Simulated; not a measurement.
# The gap of HfS₂ as spectra show it

HfS₂ in the trigonal space group P3̄m1; a = 3.640 Å and c = 6.056 Å. Calculated with the PBE functional (a plane-wave cutoff of 420 eV and 12 × 12 × 6 k-points); the density of states was taken on 12 × 12 × 8 k-points. Each shell's density of states is weighted with its atomic cross section and its angular factor (linearly polarised light, analyser at 0°) and broadened (Gaussian of 0.2 eV, Lorentzian of 0.2 eV growing by 0.05 eV per eV of depth). The inverse spectrum is the broadened density of empty states without matrix elements.

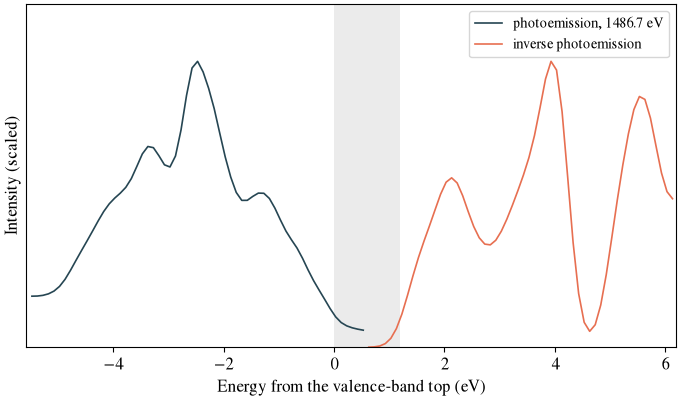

The levels leave a gap of 1.2 eV (shaded). Read at a tenth of each curve's maximum in the plot, the two spectra stand 1.1 eV apart. By the density of states the highest filled states are nearly all S 3p (91 %); the lowest empty ones are mostly Hf 5d (75 %) with S 3p (18 %). Weighted with their cross sections, the filled states in the plot are a mix of Hf 5d (47 %) and S 3p (43 %).

PBE as a rule gives too small a gap. Spin–orbit coupling is left out; it splits the Hf 4f level in two, over 1 eV apart. PBE also puts this level too high.

The run (SCF, fields at the nuclei and DOS, PBE, HfS2, 3 atoms, k-mesh 12×12×6, cutoff 420 eV, dense mesh 12×12×8) took 7.3 s on 4 threads of Arm Neoverse V1, shared host.
